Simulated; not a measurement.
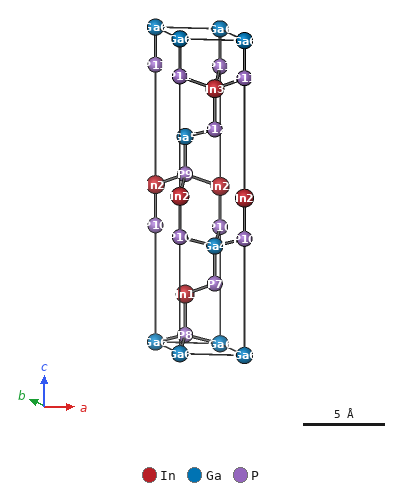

Figure 1. The structure as given in the input (ball-and-stick view of the cell of the calculation, seen slightly off an axis; atoms are numbered from 1 in the order of the input). Near neighbours in the crystal (not all of them lie inside the picture): In has 4 P at 2.53 to 2.58 Å; Ga has 4 P at 2.38 to 2.45 Å; P has 1 Ga at 2.38 Å and 3 In at 2.53 Å; P has 3 Ga at 2.45 Å and 1 In at 2.58 Å.

**Single-point calculation, with input and output: InGaP2**

System: InGaP2 (R3m, 12 atoms in the cell).
Method: DFT PBE, scalar-relativistic, plane waves, PAW, no spin polarisation.

The structure derives from a Materials Project entry. It belongs to a series of runs on one base structure; here: band edges sought over the zone. Figures and captions count atoms from 1; the log counts them from 0 in places.

## The input
```yaml
crystal:
  lattice:
    - [4.053336542, 0.0, 0.0]
    - [-2.026668271, 3.5102924155, 0.0]
    - [0.0, 0.0, 19.9359816156]
  atoms:
    - { symbol: In, position: [0.3333333333, 0.6666666667, 0.166141305] }
    - { symbol: In, position: [0.0, 0.0, 0.4994746383] }
    - { symbol: In, position: [0.6666666667, 0.3333333333, 0.8328079716] }
    - { symbol: Ga, position: [0.6666666667, 0.3333333333, 0.3331140022] }
    - { symbol: Ga, position: [0.3333333333, 0.6666666667, 0.6664473355] }
    - { symbol: Ga, position: [0.0, 0.0, 0.9997806689] }
    - { symbol: P, position: [0.6666666667, 0.3333333333, 0.2138424122] }
    - { symbol: P, position: [0.3333333333, 0.6666666667, 0.0369032806] }
    - { symbol: P, position: [0.3333333333, 0.6666666667, 0.5471757455] }
    - { symbol: P, position: [0.0, 0.0, 0.370236614] }
    - { symbol: P, position: [0.0, 0.0, 0.8805090789] }
    - { symbol: P, position: [0.6666666667, 0.3333333333, 0.7035699473] }
basis:
  ecutwfc: 420
kpoints:
  mp_grid: { grid: [12, 12, 2] }
  band_path: { path: [VBM, CBM], npoints: 2 }
hamiltonian:
  xc: pbe
scf:
  occupations: { method: gaussian, width: 0.02 }
output:
  forces: true
  stress: true
  eigenvalues: true
checkpoint:
  read: start.run
  write: ck
  compress: false
  write_wavefunctions: false
  write_every: 100000
```

Run on 1 thread of Arm Neoverse V1, 24 GiB of memory available, shared host.

Run as:
```bash
dft run input.yaml --threads 1 --pin off --max-ram 2560MiB --backend cpu --events-out ev --progress --plain --runs-dir out
```

## Output
```
Engine: dft, aarch64-unknown-linux-gnu
Pseudopotentials: kind: paw
Pseudopotential: In, paw, valence charge 13, recommended cutoff 420 eV (normal), In.paw
Pseudopotential: Ga, paw, valence charge 13, recommended cutoff 420 eV (normal), Ga.paw
Pseudopotential: P, paw, valence charge 5, recommended cutoff 420 eV (normal), P.paw
Functional definition: PBE
  parameter kappa = 0.804
  parameter beta = 0.06672455060314922
  exchange = pbe_x(kappa = kappa, mu = beta*pi^2/3)
  correlation = pbe_c(beta = beta)
Crystal: 12 atoms, lattice volume = 283.657 Å³
Basis set: ecut = 420 eV, 5539 PW (Γ), exchange–correlation on 60×60×270 points (8 copies of the dense FFT grid, shifted against one another)
Bands: 66, of which v1, the nominal top of the filled ones, is band 54 counted from 1 (53 counted from 0)
Symmetry: 18 space group operations
Space group: R3m (ITA 160), of the structure as read, at distance tolerance 6.6e-5 Å
k-points: 38 of 288 (time reversal used)
Non-local potential: In, projectors of the file, l = 0: 2, l = 1: 2, l = 2: 2, l = 3: 2
Non-local potential: Ga, projectors of the file, l = 0: 2, l = 1: 2, l = 2: 3, l = 3: 1
Non-local potential: P, projectors of the file, l = 0: 2, l = 1: 2, l = 2: 2
PAW form: soft (Blöchl's): semilocal exchange-correlation on the pseudo side does not see the compensation charge
PAW one-centre angular grid: In, 590 points (default); XC on 64 Gauss nodes
PAW one-centre angular grid: Ga, 590 points (default); XC on 64 Gauss nodes
PAW one-centre angular grid: P, 110 points (default); XC on 64 Gauss nodes
Initial density: read from a saved state, or passed on in memory by an earlier SCF of this step, an earlier step, the calling program or the single point that the run made first
Stability of the state it starts from, as read at its close in the unpolarized treatment: not read negative (Ritz values of 1 − χ₀K, real part plus size of imaginary part, from 0.93 to 1.8, by its mixing steps under the symmetry group of the SCF that read it)
Initial wavefunctions: pseudopotential atomic-orbital guess
Functional: x = pbe(κ = 0.804, μ = 0.2195149727645171), c = pbe(β = 0.06672455060314922)
iter 1 solved again at ethr=3.09e-7 eV; its pass at ethr=3.10e-3 eV (dr2=3.34e-4 eV) is discarded
SCF iter   1: F=—  HF=-32680.267978 eV  |F-HF|=—  |Δ(HF+E_count)|=         —  Δρ=3.21e-6  dr2=3.31e-8  ethr=3.09e-7  ⟨swp⟩=4.0  Hψ=19554  notcnv=0
eigensolver tolerance schedule: the retry pair's looser diagonalisation over-reported the residual by 10072.65 of it (diagonalisation noise at an unbounded share of the residual, at the tolerance the schedule requests for it); recorded, not acted on — ethr = c·dr2/N_el stays at c = 1.0e-1
preconditioner: auto → Resta (q_TF=auto, 2.323 Å⁻¹)  ε∞=3.9  [insulator: Δε(μ)=0.534 eV  Ē_g=13.420 eV  σ=0.020 eV  W_gap=1.00  n_scr=68 (ndim 8)  ℏωp=22.9 eV  f_vac=0.015  D(μ)=0.00/eV (n_scr^D=0)  ε∞_Penn≈3.9]
SCF iter   2: F=—  HF=-32680.268043 eV  |F-HF|=—  |Δ(HF+E_count)|=   6.50e-5  Δρ=1.85e-6  dr2=1.25e-8  ethr=3.07e-11  ⟨swp⟩=9.4  Hψ=11586  notcnv=0
SCF iter   3: F=-32680.268043 eV  HF=-32680.268043 eV  |F-HF|=8.80e-9  |Δ(HF+E_count)|=   1.21e-8  Δρ=1.10e-6  dr2=5.15e-9  ethr=1.16e-11  ⟨swp⟩=2.0  Hψ=7312  notcnv=0
SCF 1 converged in 3 iterations: F = -32680.268043 eV  dr2 = 5.15e-9
  greatest PAW one-centre occupation: 0.994 electrons in one spin orbital (limit 2), on the Ga atom at site 5 (counted from 0), in its partial waves of l = 2
NSCF: frozen V_eff on 34 k-points
NSCF: frozen V_eff on 34 k-points
NSCF: frozen V_eff on 34 k-points
NSCF: frozen V_eff on 34 k-points
NSCF: frozen V_eff on 7 k-points
NSCF: frozen V_eff on 5 k-points
NSCF: frozen V_eff on 4 k-points
NSCF: frozen V_eff on 4 k-points
NSCF: frozen V_eff on 4 k-points
NSCF: frozen V_eff on 4 k-points
NSCF: frozen V_eff on 4 k-points
NSCF: frozen V_eff on 3 k-points
SCF converged after 3 iterations
Free energy (F): -32680.268043 eV
Harris-Foulkes:  -32680.268043 eV  (|F-HF|=8.80e-9)
Internal energy: -32680.268043 eV  (E = F + TS)
E sigma→0 (E₀):  -32680.268043 eV
Fermi energy:    6.907307 eV
--- Per-component energies (eV) ---
  E_band       = -375.518784
  E_kinetic    = 1492.229874
  E_local      = -10998.073608  (includes V_loc(G=0)·N_el)
  E_nonlocal   = 2581.055400
  E_hartree    = 4789.071217
  E_xc         = -1218.257092
  E_vxc        = -831.551393  (∫ρ·V_xc dr)
  E_paw        = -21852.385975  (= ΣΔE_a)
  E_vpaw       = -2197.321454  (= ΣTr[D̂ρ^β])
  E_aug_tail   = -0.000235  (compensation charges beyond the density's cutoff)
  E_ewald      = -7473.907623
  E_smearing   = -0.000000  (= −TS)
  E_closure    = -0.000000  (closes the sum)
  Σ components = -32680.268043   (vs F -32680.268043, Δ=0.00e0)
--- Forces (eV/Å), atoms counted from 1 ---
  atom   1  In     0.00000000    -0.00000000     0.00012872
  atom   2  In     0.00000000    -0.00000000     0.00012872
  atom   3  In    -0.00000000    -0.00000000     0.00012872
  atom   4  Ga    -0.00000000    -0.00000000     0.00077515
  atom   5  Ga    -0.00000000    -0.00000000     0.00077515
  atom   6  Ga    -0.00000000    -0.00000000     0.00077515
  atom   7  P      0.00000000     0.00000000    -0.00153827
  atom   8  P      0.00000000     0.00000000     0.00063611
  atom   9  P      0.00000000     0.00000000    -0.00153827
  atom  10  P      0.00000000     0.00000000     0.00063611
  atom  11  P      0.00000000     0.00000000    -0.00153827
  atom  12  P     -0.00000000     0.00000000     0.00063611
  max |Σ_I F_I| component: 5.11e-6 eV/Å
--- Stress (GPa, compression-positive) ---
        0.004027      -0.000000      -0.000000
        0.000000       0.004027       0.000000
       -0.000000       0.000000       0.006502
  P = ⅓ Tr σ = 0.0049 GPa (0.049 kbar)
--- Band table (eV; the first three rows and the last of 38) ---
  k-point 0: bands = ["-8.0537", "-8.0521", "-8.0521", "-7.9968", "-7.9968", "-7.9963", "-7.9963", "-7.9963", "-7.9963", "-7.9386", "-7.9386", "-7.9381", "-7.9381", "-7.9381", "-7.9381", "-7.5757", "-7.5757", "-7.5715", "-7.5159", "-7.5159", "-7.5159", "-7.5159", "-7.5151", "-7.5151", "-7.3766", "-7.3766", "-7.3766", "-7.3766", "-7.3763", "-7.3763", "-5.1601", "-4.8612", "-4.8612", "-3.9850", "-3.9850", "-3.3771", "0.5500", "1.7512", "1.7512", "4.2328", "4.2328", "5.4761", "5.4761", "5.6154", "5.6154", "5.6154", "5.6154", "6.3783", "6.3783", "6.3783", "6.3783", "6.4395", "6.6400", "6.6400", "7.1741", "7.7322", "7.7322", "8.2490", "8.9123", "8.9123", "10.4467", "10.4467", "10.5159", "10.7991", "10.7991", "10.7991"]
  k-point 1: bands = ["-8.0532", "-8.0532", "-8.0516", "-7.9966", "-7.9966", "-7.9966", "-7.9966", "-7.9961", "-7.9961", "-7.9384", "-7.9384", "-7.9384", "-7.9384", "-7.9380", "-7.9380", "-7.5772", "-7.5729", "-7.5729", "-7.5162", "-7.5162", "-7.5154", "-7.5154", "-7.5154", "-7.5154", "-7.3767", "-7.3767", "-7.3764", "-7.3764", "-7.3764", "-7.3764", "-5.0826", "-5.0826", "-4.6219", "-4.3098", "-3.5686", "-3.5686", "0.8906", "0.8906", "2.7558", "3.0850", "5.5159", "5.5159", "5.5159", "5.5159", "5.5405", "5.5405", "5.6841", "5.6841", "6.2722", "6.2722", "6.5576", "6.5576", "6.5576", "6.5576", "7.5618", "7.5618", "7.7773", "8.5465", "8.5465", "8.9782", "10.5582", "10.5582", "10.5640", "10.5640", "10.5640", "10.5640"]
  k-point 2: bands = ["-8.0531", "-8.0518", "-8.0517", "-7.9989", "-7.9986", "-7.9985", "-7.9951", "-7.9947", "-7.9945", "-7.9393", "-7.9391", "-7.9389", "-7.9384", "-7.9380", "-7.9379", "-7.5783", "-7.5781", "-7.5734", "-7.5165", "-7.5160", "-7.5156", "-7.5114", "-7.5111", "-7.5104", "-7.3793", "-7.3792", "-7.3790", "-7.3761", "-7.3760", "-7.3758", "-5.0887", "-4.7931", "-4.7927", "-3.9233", "-3.9225", "-3.3224", "0.5845", "1.7543", "1.7570", "4.0893", "4.1186", "4.9103", "5.0508", "5.2576", "5.3759", "5.4002", "5.5773", "5.8590", "5.8845", "6.1163", "6.1761", "6.4062", "6.4438", "6.5130", "7.8244", "8.2085", "8.2300", "8.6772", "9.2473", "9.3066", "10.2038", "10.3894", "10.5542", "10.6375", "10.6960", "10.8001"]
  k-point 37: bands = ["-8.0480", "-8.0480", "-8.0480", "-8.0262", "-8.0262", "-8.0262", "-7.9780", "-7.9780", "-7.9780", "-7.9425", "-7.9425", "-7.9425", "-7.9400", "-7.9400", "-7.9400", "-7.6382", "-7.6382", "-7.6382", "-7.4749", "-7.4749", "-7.4749", "-7.4712", "-7.4712", "-7.4712", "-7.3839", "-7.3839", "-7.3839", "-7.3812", "-7.3812", "-7.3812", "-2.9445", "-2.9445", "-2.9445", "-2.7797", "-2.7797", "-2.7797", "0.4866", "0.4866", "0.4866", "1.1483", "1.1483", "1.1483", "3.0718", "3.0718", "3.0718", "3.3213", "3.3213", "3.3213", "4.5186", "4.5186", "4.5186", "4.7478", "4.7478", "4.7478", "9.4299", "9.4299", "9.4299", "9.5206", "9.5206", "9.5206", "11.3990", "11.3990", "11.3990", "11.7586", "11.7586", "11.7586"]
```

## Results in brief

- outcome: converged
- space group (tolerance 0.01 Å): R3m (160)
- electrons treated: 108
- free energy: −32680.2680 eV
- Fermi energy: 6.907 eV
- gap on the k-point mesh: 0.53 eV
- gap on the band path: 0.53 eV
- pressure: 0.00 GPa
- largest force (length of the vector): 0.002 eV/Å
- wall time: 4.1 min
- peak memory: 0.77 GiB
